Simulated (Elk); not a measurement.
# Real and imaginary parts of ε for LiF

Griceite (LiF), space group Fm3̄m (No. 225); a = 4.028 Å. The run used PBEsol in Elk, from independent transitions between the bands, on a mesh of 20 × 20 × 20 k-points, with Lorentzian lines of 0.20 eV full width, widened afterwards by a Gaussian of 0.41 eV to dampen the ripples of the k-mesh.

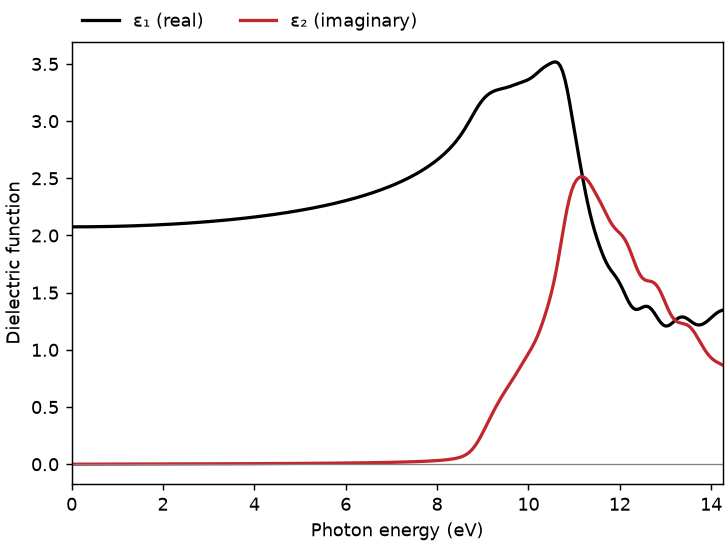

The curve of ε₁ starts from ε∞ = 2.08, which gives a refractive index of 1.44 for light well below the gap. ε₂ is largest at 11.2 eV, where it reaches 2.51. Nowhere in the plot does ε₁ fall below zero.

Weak waves in the curves can still stem from the k-mesh. The attraction between electron and hole is left out; it would move strength to lower energies. Local fields are left out too. The gap of PBEsol is as a rule too small: direct transitions that show just above it here may need more energy in the real crystal.

Values given without a source come from calculations.

Wall times in the study that this comes from, which may hold more runs than are used here (Elk, PBEsol, LAPW, LiF, 2 atoms, k-mesh 20×20×20), all on 4 threads of AMD EPYC 9B45 (Zen 5), shared host:

| run | wall time |
| --- | --- |
| SCF | 7.5 s |
| independent-particle spectrum | 8.3 s |

Each time is that of one step. Some steps read the files of earlier runs, which need not all be listed here.
